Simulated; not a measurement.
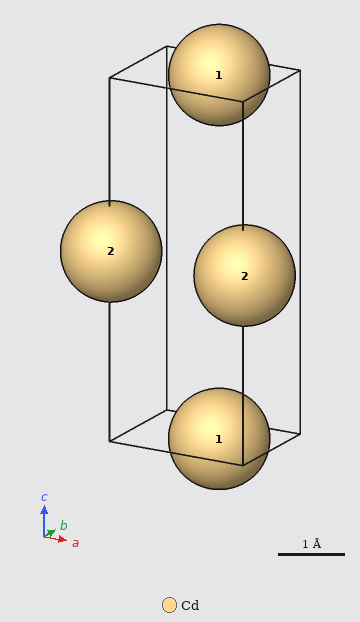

Fig. 1: The structure as given in the input (spheres-only view of the cell of the calculation, seen slightly off an axis; atoms are numbered from 1 in the order of the input).

Single-point calculation of Cd

- system: Cd (2 atoms in the cell)
- method: DFT PBEsol+U, scalar-relativistic, plane waves, PAW, Ueff = 6 eV on Cd d, no spin polarisation

The structure derives from an entry of the Crystallography Open Database. It belongs to a series of runs on one base structure; here: input drawn at random. Figures and captions count atoms from 1; the log counts them from 0 in places.

Input:
```yaml
crystal:
  lattice:
    - [2.9788725081, 0.0, 0.0]
    - [-1.489436254, 2.5797792666, 0.0]
    - [0.0, 0.0, 5.61765]
  atoms:
    - { symbol: Cd, position: [0.6473333333, 1.4066666667, 1.015] }
    - { symbol: Cd, position: [0.9806666667, 1.0733333333, 1.515] }
basis:
  ecutwfc: "49 Ry"
kpoints:
  mp_grid: { kspacing: 0.77 }
hamiltonian:
  xc: pbesol
  hubbard: { sites: [{ species: Cd, l: d, u_eff: 6.0 }] }
scf:
  occupations: { method: gaussian, width: 0.73 }
  n_extra_bands: 20
output:
  forces: true
  stress: true
  eigenvalues: true
```

Machine: 1 thread of an x86-64 CPU, shared host.

Launched with:
```bash
dft run input.yaml --threads 1 --pin off --max-ram 1331MiB --backend cpu --events-out ev --progress --plain --runs-dir out
```

What the program printed:
```
Cd: projections on atomic orbitals take those of the free atom [Ar 3d10] 4s2 4p6 4d10 5s2, of charge +0.00 (hamiltonian.pseudopotentials.projection_atoms); the dataset's partial waves leave at most 1.3e-5 of an orbital's norm unspanned inside its sphere
scf.n_extra_bands = 20 over 20 filled bands (N_el = 40.0): the run solves 40 bands
Engine: dft, x86_64-unknown-linux-gnu
Pseudopotentials: kind: paw
Pseudopotential: Cd, paw, valence charge 20, recommended cutoff 420 eV (normal), Cd.paw
Functional definition: PBEsol
  exchange = pbesol_x
  correlation = pbesol_c
Crystal: 2 atoms, lattice volume = 43.171 Å³
Basis set: ecut = 666.678963026706 eV, 1703 PW (Γ), exchange–correlation on 54×54×96 points (8 copies of the dense FFT grid, shifted against one another)
Bands: 40, of which v1, the nominal top of the filled ones, is band 20 counted from 1 (19 counted from 0)
Symmetry: 24 space group operations
Space group: P63/mmc (ITA 194), of the structure as read, at distance tolerance 3.5e-5 Å
k-points: 8 of 32
Non-local potential: Cd, projectors of the file, l = 0: 3, l = 1: 2, l = 2: 2, l = 3: 1
PAW form: soft (Blöchl's): semilocal exchange-correlation on the pseudo side does not see the compensation charge
PAW frozen core: Cd, regenerated for the run's functional, and the local potential with it (the file was generated under x = pbe(κ = 0.804, μ = 0.2195149727645171), c = pbe(β = 0.06672455060314922))
PAW one-centre angular grid: Cd, 590 points (default); XC on 64 Gauss nodes
Initial density: superposition of atomic densities (chi_scale 0.1, normalization cell)
Initial wavefunctions: pseudopotential atomic-orbital guess
Functional: x = pbesol(κ = 0.804, μ = 0.12345679012345678), c = pbesol(β = 0.046)
iter 1 solved again at ethr=1.06e-3 eV; its pass at ethr=3.10e-3 eV (dr2=4.26e-1 eV) is discarded
SCF iter   1: F=—  HF=-16368.429114 eV  |F-HF|=—  |Δ(HF+E_count)|=         —  Δρ=2.83e-2  dr2=4.26e-1  ethr=1.06e-3  ⟨swp⟩=1.0  Hψ=1808  notcnv=0
preconditioner: auto → Resta (q_TF=auto, 2.694 Å⁻¹)  ε∞=2.1  [insulator: Δε(μ)=1.010 eV  Ē_g=26.948 eV  σ=0.730 eV  W_gap=0.65  n_scr=22 (ndim 8)  ℏωp=27.7 eV  f_vac=0.000  D(μ)=0.42/eV (n_scr^D=2)  ε∞_Penn≈2.1]
SCF iter   2: F=—  HF=-16368.306319 eV  |F-HF|=—  |Δ(HF+E_count)|=   1.23e-1  Δρ=1.17e-2  dr2=4.97e-2  ethr=1.06e-3  ⟨swp⟩=2.2  Hψ=399  notcnv=0
SCF iter   3: F=—  HF=-16368.294594 eV  |F-HF|=—  |Δ(HF+E_count)|=   1.17e-2  Δρ=4.38e-3  dr2=7.32e-3  ethr=1.24e-4  ⟨swp⟩=1.0  Hψ=352  notcnv=0
SCF iter   4: F=—  HF=-16368.293652 eV  |F-HF|=—  |Δ(HF+E_count)|=   9.41e-4  Δρ=6.62e-4  dr2=9.54e-5  ethr=1.83e-5  ⟨swp⟩=2.1  Hψ=343  notcnv=0
SCF iter   5: F=—  HF=-16368.293686 eV  |F-HF|=—  |Δ(HF+E_count)|=   3.42e-5  Δρ=5.00e-5  dr2=5.44e-7  ethr=2.38e-7  ⟨swp⟩=2.5  Hψ=405  notcnv=0
SCF iter   6: F=-16368.293687 eV  HF=-16368.293687 eV  |F-HF|=1.82e-9  |Δ(HF+E_count)|=   1.85e-7  Δρ=5.64e-6  dr2=9.61e-9  ethr=2.50e-10  ⟨swp⟩=7.5  Hψ=1409  notcnv=0
SCF 1 converged in 6 iterations: F = -16368.293687 eV  dr2 = 9.61e-9
  greatest PAW one-centre occupation: 1.000 electrons in one spin orbital (limit 2), on the Cd atom at site 1 (counted from 0), in its partial waves of l = 0
SCF converged after 6 iterations
Free energy (F): -16368.293687 eV
Harris-Foulkes:  -16368.293687 eV  (|F-HF|=1.82e-9)
Internal energy: -16368.172692 eV  (E = F + TS)
E sigma→0 (E₀):  -16368.233189 eV
Entropy (-TS):   -0.120995 eV (-60.497 meV/atom)
Fermi energy:    13.917247 eV
--- Per-component energies (eV) ---
  E_band       = -849.736894
  E_kinetic    = 1010.411022
  E_local      = -5884.334667  (includes V_loc(G=0)·N_el)
  E_nonlocal   = 70.816493
  E_hartree    = 2766.538023
  E_xc         = -351.669208
  E_vxc        = -443.088730  (∫ρ·V_xc dr)
  E_hubbard    = 0.092675  (on-site DFT+U / exact-exchange correction)
  E_vhub       = -59.721870  (the Hubbard potential's part of the band-sum identity)
  E_paw        = -8026.081632  (= ΣΔE_a)
  E_vpaw       = -1076.901357  (= ΣTr[D̂ρ^β])
  E_aug_tail   = 0.000003  (compensation charges beyond the density's cutoff)
  E_ewald      = -5954.629322
  E_core_change = 0.683919  (= ΣΔE_core)
  E_smearing   = -0.120995  (= −TS)
  E_closure    = 0.000000  (closes the sum)
  Σ components = -16368.293687   (vs F -16368.293687, Δ=0.00e0)
--- Forces (eV/Å), atoms counted from 1 ---
  atom   1  Cd    -0.00000000     0.00000000    -0.00000000
  atom   2  Cd     0.00000000     0.00000000     0.00000000
  max |Σ_I F_I| component: 2.78e-17 eV/Å
--- Stress (GPa, compression-positive) ---
       -0.968649       0.000000       0.000000
        0.000000      -0.968649      -0.000000
        0.000000      -0.000000      -1.938793
  P = ⅓ Tr σ = -1.2920 GPa (-12.920 kbar)
--- Band table (eV; the first three rows and the last of 8) ---
  k-point 0: bands = ["-88.3232", "-88.3231", "-49.4087", "-49.3891", "-49.3864", "-49.3864", "-49.3843", "-49.3843", "2.0089", "2.1102", "2.4087", "2.4087", "2.4609", "2.4609", "2.9507", "2.9507", "3.2068", "3.2068", "5.5669", "11.2560", "11.4607", "24.8332", "28.2190", "29.1917", "29.1917", "29.3788", "29.4061", "30.9543", "30.9543", "33.1752", "33.4162", "33.4162", "34.3793", "35.3085", "35.3085", "35.6130", "35.6130", "36.7435", "36.7435", "37.0056"]
  k-point 1: bands = ["-88.3229", "-88.3229", "-49.3991", "-49.3991", "-49.3854", "-49.3854", "-49.3854", "-49.3854", "2.0566", "2.0566", "2.4184", "2.4184", "2.4184", "2.4184", "3.0957", "3.0957", "3.0957", "3.0957", "6.9890", "6.9890", "18.2012", "18.2012", "28.4941", "28.4941", "30.0526", "30.0527", "30.0527", "30.0527", "33.2198", "33.2198", "33.2198", "33.2198", "34.3398", "34.3398", "36.3847", "36.3847", "38.5452", "38.5453", "38.5453", "38.5453"]
  k-point 2: bands = ["-88.3211", "-88.3206", "-49.4133", "-49.4110", "-49.4037", "-49.3937", "-49.3909", "-49.3889", "1.9535", "2.1771", "2.4617", "2.4689", "2.6984", "2.7638", "2.7972", "2.9130", "2.9462", "3.2000", "7.1900", "12.4317", "13.5904", "20.4374", "24.8807", "25.0643", "25.3406", "27.1824", "27.6098", "29.3064", "29.6488", "29.9308", "31.9885", "31.9999", "37.0975", "38.0618", "38.7967", "38.8915", "39.0422", "39.9568", "40.7521", "40.7886"]
  k-point 7: bands = ["-88.3189", "-88.3189", "-49.4291", "-49.4291", "-49.4098", "-49.4098", "-49.3927", "-49.3927", "2.1653", "2.1653", "2.3162", "2.3162", "2.6555", "2.6555", "2.8407", "2.8407", "3.3134", "3.3134", "12.0629", "12.0629", "18.2807", "18.2807", "18.8479", "18.8479", "22.4728", "22.4728", "28.2601", "28.2601", "29.0691", "29.0691", "35.0050", "35.0050", "36.6790", "36.6790", "39.8590", "39.8590", "41.5307", "41.5307", "43.4940", "43.4940"]
Occupation matrices written to [file]
```

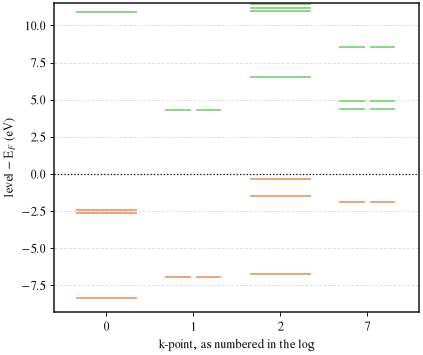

Fig. 2: Kohn–Sham levels near the Fermi level (dotted) at the few k-points that the log prints; levels within 0.02 eV of each other stand side by side. The system is metallic on the full mesh.

Key numbers:

- outcome: converged
- space group (tolerance 0.01 Å): P6₃/mmc (194)
- electrons treated: 40
- free energy: −16368.2937 eV
- Fermi energy: 13.917 eV
- gap on the k-point mesh: none (metallic)
- pressure: −1.29 GPa
- largest force (length of the vector): under 0.001 eV/Å
- wall time: 5.3 s
- peak memory: 0.31 GiB

Remarks:

The electronic state found may not be the lowest one.
